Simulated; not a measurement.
# K2Sm: from a guess to a relaxed structure, part 3 of 4

Aim: relax a trial structure of K2Sm and see where it ends.

DFT PBE, scalar-relativistic, plane waves, PAW; 4f electrons in the core of a trivalent norm-conserving potential. The steps go on from the part before.

## (4) Final relaxation

The end of the coarse run is made exact in the group found at a tolerance of 0.06 Å and reduced to its primitive cell.

input.yaml

```yaml
crystal:
  lattice:
    - [8.7442949913, 0.0, 0.0]
    - [0.0, 8.7442949913, 0.0]
    - [0.0, 0.0, 8.7442949913]
  atoms:
    - { symbol: K, position: [0.25, 0.75, 0.25] }
    - { symbol: K, position: [0.75, 0.25, 0.25] }
    - { symbol: K, position: [0.25, 0.25, 0.75] }
    - { symbol: K, position: [0.75, 0.75, 0.75] }
    - { symbol: Sm, position: [0.0, 0.0, 0.0] }
    - { symbol: Sm, position: [0.5, 0.5, 0.5] }
basis:
  ecutwfc: 690
kpoints:
  mp_grid: { grid: [4, 4, 4] }
hamiltonian:
  xc: pbe
  pseudopotentials:
    kind: paw
    paw: { Sm: "pseudopotentials/pbe/nc/lanthanide_3plus/Sm.nc.paw" }
scf:
  occupations: { method: gaussian, width: 0.1 }
output:
  forces: true
  stress: true
  eigenvalues: true
relax:
  adjacent_minimum: "off"
  f_tol: 0.01
  max_steps: 80
  cell: { stress_tol: 0.05 }
```

On the command line:

```console
$ dft run input.yaml --threads 1 --pin off --max-ram 2560MiB --backend cpu --events-out ev --progress --plain --runs-dir out
```

Standard output:

```text
Warning: RAYON_NUM_THREADS=1 ignored (pool sized by the plan → 1); use --threads N
Sm: read from a norm-conserving record beside PAW files; such a site has no one-centre terms, and under a hybrid no exact exchange with its core (scaled_semilocal), whatever hamiltonian.pseudopotentials.frozen_core_exchange says
Engine: dft, aarch64-unknown-linux-gnu
Pseudopotentials: kind: paw
Pseudopotential: K, paw, valence charge 9, recommended cutoff 420 eV (normal), K.paw
Pseudopotential: Sm, nc, valence charge 11, recommended cutoff 680.284656 eV (normal), <dir>
Functional definition: PBE
  parameter kappa = 0.804
  parameter beta = 0.06672455060314922
  exchange = pbe_x(kappa = kappa, mu = beta*pi^2/3)
  correlation = pbe_c(beta = beta)
Crystal: 6 atoms, lattice volume = 668.612 Å³
Basis set: ecut = 690 eV, 27609 PW (Γ), exchange–correlation on 150×150×150 points (8 copies of the dense FFT grid, shifted against one another)
Bands: 35, of which v1, the nominal top of the filled ones, is band 29 counted from 1 (28 counted from 0)
Symmetry: 48 space group operations
Space group: Pn-3m (ITA 224), of the structure as read, at distance tolerance 8.7e-5 Å
k-points: 10 of 64
Non-local potential: K, projectors of the file, l = 0: 3, l = 1: 2, l = 2: 2
Non-local potential: Sm, projectors of the file, l = 0: 2, l = 1: 2, l = 2: 2, l = 3: 1
PAW form: soft (Blöchl's): semilocal exchange-correlation on the pseudo side does not see the compensation charge
PAW one-centre angular grid: K, 110 points (default); XC on 64 Gauss nodes
Initial density: superposition of atomic densities (chi_scale 0.1, normalization cell, long waves kept (reshape's long-wave potential 0.00 eV rms))
Initial wavefunctions: pseudopotential atomic-orbital guess
Functional: x = pbe(κ = 0.804, μ = 0.2195149727645171), c = pbe(β = 0.06672455060314922)
SCF iter   1: F=—  HF=-8323.122907 eV  |F-HF|=—  |Δ(HF+E_count)|=         —  Δρ=5.24e-3  dr2=2.87e-1  ethr=3.10e-3  ⟨swp⟩=9.3  Hψ=3408  notcnv=0
automatic band count: the SCF goes on with 41 bands, as 35 were too few: the levels above may hold too much charge
preconditioner: auto → LDOS  [metal: Δε(μ)=0.021 eV  Ē_g=1.227 eV  σ=0.100 eV  W_gap=0.12  n_scr=80 (ndim 8)  ℏωp=4.5 eV  f_vac=0.047  D(μ)=30.93/eV (n_scr^D=256)  β→1.0]
SCF iter   2: F=—  HF=-8323.124688 eV  |F-HF|=—  |Δ(HF+E_count)|=   1.78e-3  Δρ=3.11e-3  dr2=1.28e-1  ethr=4.94e-4  ⟨swp⟩=2.7  Hψ=879  notcnv=0
SCF iter   3: F=—  HF=-8323.137583 eV  |F-HF|=—  |Δ(HF+E_count)|=   1.29e-2  Δρ=2.53e-3  dr2=9.63e-2  ethr=2.20e-4  ⟨swp⟩=3.0  Hψ=764  notcnv=0
SCF iter   4: F=—  HF=-8323.132297 eV  |F-HF|=—  |Δ(HF+E_count)|=   5.29e-3  Δρ=1.91e-3  dr2=5.46e-2  ethr=1.66e-4  ⟨swp⟩=2.4  Hψ=592  notcnv=0
SCF iter   5: F=—  HF=-8323.134102 eV  |F-HF|=—  |Δ(HF+E_count)|=   1.81e-3  Δρ=5.62e-4  dr2=3.72e-3  ethr=9.42e-5  ⟨swp⟩=2.0  Hψ=621  notcnv=0
SCF iter   6: F=—  HF=-8323.135857 eV  |F-HF|=—  |Δ(HF+E_count)|=   1.76e-3  Δρ=1.09e-4  dr2=1.13e-4  ethr=6.41e-6  ⟨swp⟩=2.2  Hψ=671  notcnv=0
SCF iter   7: F=—  HF=-8323.135932 eV  |F-HF|=—  |Δ(HF+E_count)|=   7.48e-5  Δρ=2.95e-5  dr2=1.18e-5  ethr=1.95e-7  ⟨swp⟩=2.8  Hψ=734  notcnv=0
SCF iter   8: F=—  HF=-8323.135458 eV  |F-HF|=—  |Δ(HF+E_count)|=   4.75e-4  Δρ=8.79e-6  dr2=1.91e-6  ethr=2.03e-8  ⟨swp⟩=2.1  Hψ=619  notcnv=0
SCF iter   9: F=-8323.135459 eV  HF=-8323.135459 eV  |F-HF|=4.63e-8  |Δ(HF+E_count)|=   9.58e-7  Δρ=2.44e-6  dr2=6.84e-8  ethr=1.72e-10  ⟨swp⟩=7.9  Hψ=2336  notcnv=0
SCF 1 converged in 9 iterations: F = -8323.135459 eV  dr2 = 6.84e-8
relax step   1: F+E_penalty+E_count = -8323.13545874 eV  Δ(F+E_penalty+E_count) = +0.000e0 eV  max|allowed force component| = 5.782e-19 eV/Å  Δτ_max = 0.0000 Å  P = +0.180 GPa  Ω = 668.612 Å³  (9 SCF iters, dr2 threshold 1.00e-7 eV, accepted)
Crystal: 6 atoms, lattice volume = 675.692 Å³
Basis set: ecut = 690 eV, 27825 PW (Γ), exchange–correlation on 150×150×150 points (8 copies of the dense FFT grid, shifted against one another)
Bands: 41, of which v1, the nominal top of the filled ones, is band 29 counted from 1 (28 counted from 0)
Initial density: handed on by an earlier stage of this run
Initial wavefunctions: those handed on with the density
iter 1 solved again at ethr=3.69e-7 eV; its pass at ethr=3.10e-3 eV (dr2=2.14e-4 eV) is discarded
SCF iter   1: F=—  HF=-8323.143492 eV  |F-HF|=—  |Δ(HF+E_count)|=         —  Δρ=7.79e-5  dr2=6.69e-5  ethr=3.69e-7  ⟨swp⟩=3.1  Hψ=2215  notcnv=0
preconditioner: auto → LDOS  [metal: Δε(μ)=0.032 eV  Ē_g=1.249 eV  σ=0.100 eV  W_gap=0.17  n_scr=80 (ndim 8)  ℏωp=4.5 eV  f_vac=0.020  D(μ)=30.64/eV (n_scr^D=256)  β→1.0]
SCF iter   2: F=—  HF=-8323.143019 eV  |F-HF|=—  |Δ(HF+E_count)|=   4.74e-4  Δρ=3.78e-5  dr2=2.09e-5  ethr=1.15e-7  ⟨swp⟩=2.1  Hψ=482  notcnv=0
SCF iter   3: F=—  HF=-8323.143025 eV  |F-HF|=—  |Δ(HF+E_count)|=   6.79e-6  Δρ=2.89e-5  dr2=9.90e-6  ethr=3.61e-8  ⟨swp⟩=2.6  Hψ=683  notcnv=0
SCF iter   4: F=—  HF=-8323.143025 eV  |F-HF|=—  |Δ(HF+E_count)|=   5.25e-7  Δρ=1.81e-5  dr2=3.88e-6  ethr=1.71e-8  ⟨swp⟩=3.1  Hψ=693  notcnv=0
SCF iter   5: F=—  HF=-8323.143025 eV  |F-HF|=—  |Δ(HF+E_count)|=   4.09e-7  Δρ=6.67e-6  dr2=7.35e-7  ethr=6.69e-9  ⟨swp⟩=2.4  Hψ=618  notcnv=0
SCF iter   6: F=—  HF=-8323.143025 eV  |F-HF|=—  |Δ(HF+E_count)|=   1.27e-7  Δρ=2.56e-6  dr2=1.40e-7  ethr=1.27e-9  ⟨swp⟩=2.2  Hψ=638  notcnv=0
SCF iter   7: F=-8323.143025 eV  HF=-8323.143025 eV  |F-HF|=2.65e-9  |Δ(HF+E_count)|=   4.48e-8  Δρ=7.11e-7  dr2=9.96e-9  ethr=1.39e-10  ⟨swp⟩=5.9  Hψ=1483  notcnv=0
SCF 2 converged in 7 iterations: F = -8323.143025 eV  dr2 = 9.96e-9
relax step   2: F+E_penalty+E_count = -8323.14302542 eV  Δ(F+E_penalty+E_count) = -7.567e-3 eV  max|allowed force component| = 2.698e-18 eV/Å  Δτ_max = 0.0000 Å  P = +0.164 GPa  Ω = 675.692 Å³  energy of the carried Pulay correction = -1.273e-5 eV  (7 SCF iters, dr2 threshold 8.06e-8 eV, accepted)
Crystal: 6 atoms, lattice volume = 758.404 Å³
Basis set: ecut = 690 eV, 31343 PW (Γ), exchange–correlation on 150×150×150 points (8 copies of the dense FFT grid, shifted against one another)
iter 1 solved again at ethr=1.06e-5 eV; its pass at ethr=3.10e-3 eV (dr2=6.18e-3 eV) is discarded
SCF iter   1: F=—  HF=-8323.182975 eV  |F-HF|=—  |Δ(HF+E_count)|=         —  Δρ=7.14e-4  dr2=5.40e-3  ethr=1.06e-5  ⟨swp⟩=3.0  Hψ=2799  notcnv=0
preconditioner: auto → LDOS  [metal: Δε(μ)=0.005 eV  Ē_g=1.229 eV  σ=0.100 eV  W_gap=0.03  n_scr=80 (ndim 8)  ℏωp=4.3 eV  f_vac=0.179  D(μ)=26.50/eV (n_scr^D=202)  β→1.0]
SCF iter   2: F=—  HF=-8323.184050 eV  |F-HF|=—  |Δ(HF+E_count)|=   1.07e-3  Δρ=3.10e-4  dr2=1.64e-3  ethr=9.32e-6  ⟨swp⟩=2.0  Hψ=488  notcnv=0
SCF iter   3: F=—  HF=-8323.184665 eV  |F-HF|=—  |Δ(HF+E_count)|=   6.15e-4  Δρ=1.99e-4  dr2=5.50e-4  ethr=2.84e-6  ⟨swp⟩=2.1  Hψ=541  notcnv=0
SCF iter   4: F=—  HF=-8323.184715 eV  |F-HF|=—  |Δ(HF+E_count)|=   5.04e-5  Δρ=1.31e-4  dr2=1.73e-4  ethr=9.48e-7  ⟨swp⟩=2.9  Hψ=731  notcnv=0
SCF iter   5: F=—  HF=-8323.184719 eV  |F-HF|=—  |Δ(HF+E_count)|=   3.15e-6  Δρ=4.20e-5  dr2=2.80e-5  ethr=2.98e-7  ⟨swp⟩=2.9  Hψ=677  notcnv=0
SCF iter   6: F=—  HF=-8323.184248 eV  |F-HF|=—  |Δ(HF+E_count)|=   4.70e-4  Δρ=1.71e-5  dr2=6.52e-6  ethr=4.83e-8  ⟨swp⟩=2.2  Hψ=683  notcnv=0
SCF iter   7: F=—  HF=-8323.184250 eV  |F-HF|=—  |Δ(HF+E_count)|=   2.24e-6  Δρ=7.85e-6  dr2=2.03e-6  ethr=1.12e-8  ⟨swp⟩=2.0  Hψ=557  notcnv=0
SCF iter   8: F=—  HF=-8323.184250 eV  |F-HF|=—  |Δ(HF+E_count)|=   1.32e-7  Δρ=2.36e-6  dr2=7.09e-8  ethr=3.50e-9  ⟨swp⟩=2.0  Hψ=537  notcnv=0
SCF iter   9: F=-8323.184251 eV  HF=-8323.184251 eV  |F-HF|=4.65e-9  |Δ(HF+E_count)|=   9.51e-8  Δρ=1.05e-6  dr2=1.19e-8  ethr=1.15e-10  ⟨swp⟩=8.7  Hψ=1814  notcnv=0
SCF 3 converged in 9 iterations: F = -8323.184251 eV  dr2 = 1.19e-8
relax step   3: F+E_penalty+E_count = -8323.18425059 eV  Δ(F+E_penalty+E_count) = -4.123e-2 eV  max|allowed force component| = 6.626e-19 eV/Å  Δτ_max = 0.0000 Å  P = +0.004 GPa  Ω = 758.404 Å³  energy of the carried Pulay correction = -1.522e-4 eV  (9 SCF iters, dr2 threshold 6.69e-8 eV, accepted)
Basis set: ecut = 690 eV, 31343 PW (Γ), exchange–correlation on 160×160×160 points (8 copies of the dense FFT grid, shifted against one another)
Initial wavefunctions: pseudopotential atomic-orbital guess (no wavefunctions were taken with the density)
iter 1 solved again at ethr=2.45e-5 eV; its pass at ethr=3.10e-3 eV (dr2=1.42e-2 eV) is discarded
SCF iter   1: F=—  HF=-8323.185574 eV  |F-HF|=—  |Δ(HF+E_count)|=         —  Δρ=3.94e-5  dr2=1.04e-6  ethr=2.45e-5  ⟨swp⟩=2.9  Hψ=2714  notcnv=0
eigensolver tolerance schedule: the retry pair's looser diagonalisation over-reported the residual by 13645.09 of it (diagonalisation noise at an unbounded share of the residual, at the tolerance the schedule requests for it); recorded, not acted on — ethr = c·dr2/N_el stays at c = 1.0e-1
preconditioner: auto → LDOS  [metal: Δε(μ)=0.010 eV  Ē_g=1.199 eV  σ=0.100 eV  W_gap=0.06  n_scr=80 (ndim 8)  ℏωp=4.3 eV  f_vac=0.217  D(μ)=26.58/eV (n_scr^D=202)  β→1.0]
SCF iter   2: F=—  HF=-8323.185509 eV  |F-HF|=—  |Δ(HF+E_count)|=   6.42e-5  Δρ=5.52e-6  dr2=2.89e-7  ethr=1.80e-9  ⟨swp⟩=4.4  Hψ=1288  notcnv=0
SCF iter   3: F=—  HF=-8323.185509 eV  |F-HF|=—  |Δ(HF+E_count)|=   2.05e-8  Δρ=2.01e-6  dr2=5.28e-8  ethr=4.99e-10  ⟨swp⟩=2.9  Hψ=715  notcnv=0
SCF iter   4: F=—  HF=-8323.185509 eV  |F-HF|=—  |Δ(HF+E_count)|=  1.91e-10  Δρ=1.03e-6  dr2=1.19e-8  ethr=9.10e-11  ⟨swp⟩=3.0  Hψ=786  notcnv=0
SCF iter   5: F=—  HF=-8323.185509 eV  |F-HF|=—  |Δ(HF+E_count)|=  5.86e-10  Δρ=4.41e-7  dr2=2.23e-9  ethr=2.05e-11  ⟨swp⟩=2.8  Hψ=704  notcnv=0
SCF iter   6: F=—  HF=-8323.185509 eV  |F-HF|=—  |Δ(HF+E_count)|=  9.28e-11  Δρ=1.70e-7  dr2=3.63e-10  ethr=3.84e-12  ⟨swp⟩=2.2  Hψ=614  notcnv=0
SCF iter   7: F=-8323.185509 eV  HF=-8323.185509 eV  |F-HF|=1.46e-11  |Δ(HF+E_count)|=  1.27e-11  Δρ=4.70e-8  dr2=3.54e-11  ethr=1.00e-12  ⟨swp⟩=5.2  Hψ=1960  notcnv=0
SCF 4 converged in 7 iterations: F = -8323.185509 eV  dr2 = 3.54e-11
relax step   4: F+E_penalty+E_count = -8323.18550946 eV  Δ(F+E_penalty+E_count) = -1.259e-3 eV  max|allowed force component| = 6.867e-19 eV/Å  Δτ_max = 0.0000 Å  P = +0.009 GPa  Ω = 758.404 Å³  stress off target by 9.30e-3 GPa  SCF on the basis re-selected at this cell (its energy is not comparable with the rows above)  (7 SCF iters)
basis re-selected at this cell: Δ(F+E_penalty+E_count) = -1.259e-3 eV, ΔP = +0.005 GPa vs the last step (what re-selecting the basis moved, of the pressure what is left beyond the Pulay correction that the steps carried, after the strain that the cell walked since its last selection, with what the two solves' SCF thresholds leave and, on support functions, any second-order correction that the steps lacked; it is no measure of the basis error at this ecutwfc). The dense FFT grid was sized anew with the basis: this SCF ran on 80×80×80 points, the steps before it on 75×75×75, so part of this shift can come from that change (see relax.cell in the input reference). This SCF's stress stands 9.30e-3 GPa from its target on what of the cell is left free (relax.cell.stress_tol is 5.00e-2 GPa) and its largest allowed force component is 6.87e-19 eV/Å (relax.f_tol is 1.00e-2 eV/Å): within both
SCF converged after 7 iterations
Free energy (F): -8323.185509 eV
Harris-Foulkes:  -8323.185509 eV  (|F-HF|=1.46e-11)
Internal energy: -8323.052587 eV  (E = F + TS)
E sigma→0 (E₀):  -8323.119048 eV
Entropy (-TS):   -0.132922 eV (-22.154 meV/atom)
Fermi energy:    0.479724 eV
--- Per-component energies (eV) ---
  E_band       = -1055.296690
  E_kinetic    = 1518.168296
  E_local      = -5726.236564  (includes V_loc(G=0)·N_el)
  E_nonlocal   = 118.489339
  E_hartree    = 2081.226259
  E_xc         = -1068.272360
  E_vxc        = -1012.276042  (∫ρ·V_xc dr)
  E_paw        = -3127.588054  (= ΣΔE_a)
  E_vpaw       = -115.894536  (= ΣTr[D̂ρ^β])
  E_aug_tail   = -0.000001  (compensation charges beyond the density's cutoff)
  E_ewald      = -2118.839503
  E_smearing   = -0.132922  (= −TS)
  E_closure    = -0.000000  (closes the sum)
  Σ components = -8323.185509   (vs F -8323.185509, Δ=0.00e0)
--- Forces (eV/Å), atoms counted from 1 ---
  atom   1  K     -0.00000000     0.00000000    -0.00000000
  atom   2  K     -0.00000000     0.00000000     0.00000000
  atom   3  K     -0.00000000    -0.00000000     0.00000000
  atom   4  K     -0.00000000     0.00000000     0.00000000
  atom   5  Sm    -0.00000000     0.00000000     0.00000000
  atom   6  Sm     0.00000000     0.00000000     0.00000000
  max |Σ_I F_I| component: 2.17e-19 eV/Å
--- Stress (GPa, compression-positive) ---
        0.009299       0.000000       0.000000
        0.000000       0.009299       0.000000
        0.000000       0.000000       0.009299
  P = ⅓ Tr σ = 0.0093 GPa (0.093 kbar)
--- Band table (eV; the first three rows and the last of 10) ---
  k-point 0: bands = ["-42.7511", "-42.7511", "-31.6563", "-31.6563", "-31.6563", "-31.6563", "-22.0683", "-22.0683", "-22.0683", "-22.0679", "-22.0679", "-22.0679", "-15.1568", "-15.1568", "-15.1560", "-15.1560", "-15.1560", "-15.1557", "-15.1557", "-15.1557", "-15.1221", "-15.1192", "-15.1192", "-15.1192", "-1.5918", "-0.7434", "0.3962", "0.3962", "0.3962", "0.4744", "0.4744", "0.6667", "0.6667", "0.7985", "0.7985", "0.7985", "0.8241", "0.8241", "0.8241", "1.6608", "2.0151"]
  k-point 1: bands = ["-42.7511", "-42.7511", "-31.6563", "-31.6563", "-31.6563", "-31.6563", "-22.0683", "-22.0683", "-22.0682", "-22.0679", "-22.0679", "-22.0679", "-15.1567", "-15.1567", "-15.1561", "-15.1560", "-15.1560", "-15.1559", "-15.1557", "-15.1557", "-15.1217", "-15.1196", "-15.1192", "-15.1192", "-1.4934", "-0.8973", "0.3791", "0.3814", "0.3814", "0.5043", "0.5495", "0.6410", "0.6827", "0.6827", "0.6905", "0.7551", "0.8757", "1.0673", "1.0673", "1.1976", "1.8322"]
  k-point 2: bands = ["-42.7511", "-42.7511", "-31.6563", "-31.6563", "-31.6563", "-31.6563", "-22.0683", "-22.0683", "-22.0681", "-22.0681", "-22.0679", "-22.0679", "-15.1564", "-15.1564", "-15.1563", "-15.1563", "-15.1559", "-15.1559", "-15.1558", "-15.1558", "-15.1206", "-15.1206", "-15.1192", "-15.1192", "-1.2249", "-1.2249", "0.3670", "0.3670", "0.5748", "0.5748", "0.5767", "0.5767", "0.6488", "0.6488", "0.6678", "0.6678", "0.8853", "0.8853", "1.4347", "1.4347", "1.4413"]
  k-point 9: bands = ["-42.7511", "-42.7511", "-31.6563", "-31.6563", "-31.6563", "-31.6563", "-22.0683", "-22.0683", "-22.0683", "-22.0679", "-22.0679", "-22.0679", "-15.1567", "-15.1567", "-15.1567", "-15.1558", "-15.1558", "-15.1557", "-15.1557", "-15.1557", "-15.1221", "-15.1191", "-15.1191", "-15.1191", "-1.1701", "-0.8885", "0.1316", "0.1316", "0.1316", "0.5256", "0.5256", "0.5256", "0.6928", "0.6928", "0.8058", "0.8058", "1.0321", "1.0321", "1.0321", "1.0640", "1.0640"]
--- Relaxed structure (3 steps of the walk, 3 accepted, 1 SCFs on fresh bases) ---
  F+E_penalty+E_count = -8323.18550946 eV   max|allowed force component| = 6.867e-19 eV/Å   (the final SCF, on the basis selected at the relaxed cell)
  cell:  # Å, volume = 758.4039 Å³
    - [9.119412157340665, -7.414830285890857e-33, -2.0222264416065976e-33]
    - [-9.340760230278094e-33, 9.119412157340667, 1.476546290696881e-33]
    - [-2.0222264416065976e-33, 1.476546290696881e-33, 9.119412157340667]
  atoms:
    - { symbol: K, position: [0.25, 0.75, 0.25] }
    - { symbol: K, position: [0.7499999999999999, 0.25, 0.25] }
    - { symbol: K, position: [0.25, 0.25, 0.75] }
    - { symbol: K, position: [0.7499999999999999, 0.75, 0.75] }
    - { symbol: Sm, position: [-8.51938781618154e-35, 5.200344447938462e-36, -1.521865507558462e-35] }
    - { symbol: Sm, position: [0.5, 0.5, 0.5] }
```

It took 3.5 min on 1 thread of Arm Neoverse V1, shared host; peak memory 1.2 GiB.

Relaxation path:

| step | E - E(step 1) (eV/cell) | largest force component (eV/Å) | pressure (GPa) | volume (Å³) |
| --- | --- | --- | --- | --- |
| 1 | 0.0000 | 0.0000 | 0.18 | 668.61 |
| 2 | -0.0076 | 0.0000 | 0.16 | 675.69 |
| 3 | -0.0488 | 0.0000 | 0.00 | 758.40 |
| 4 | -0.0501 | 0.0000 | 0.01 | 758.40 |

Step 1 is the start. Step 4 repeats the geometry before it on a plane-wave basis chosen anew for that cell, so its energy need not be comparable with the rows above.

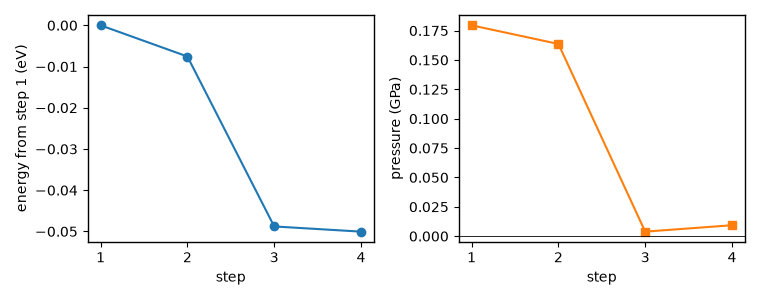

Energy and pressure along the relaxation.

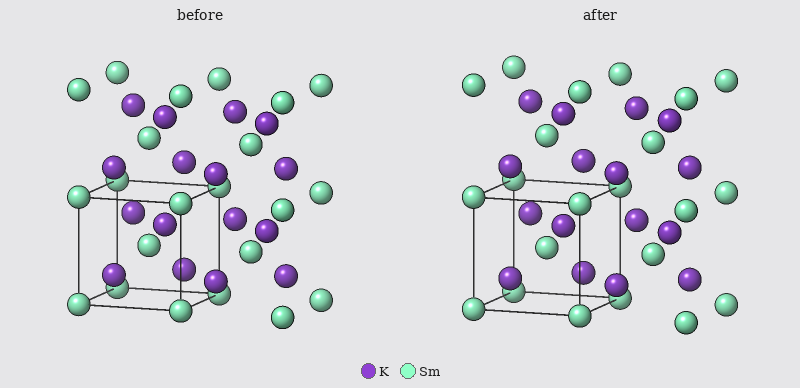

The structure before (left) and after (right) the relaxation, drawn at the same scale.

|  | before | after | change |
| --- | --- | --- | --- |
| a (Å) | 8.744 | 9.119 | +4.3 % |
| b (Å) | 8.744 | 9.119 | +4.3 % |
| c (Å) | 8.744 | 9.119 | +4.3 % |
| volume (Å³/atom) | 111.44 | 126.40 | +13.4 % |
| shortest distance (Å) | 3.786 | 3.949 | +4.3 % |
| space group (0.01 Å) | Pn-3m | Pn-3m | same |

The run keeps the 48 symmetry operations of the start, so it could not have lowered the symmetry.

[end of part 3 of 4]
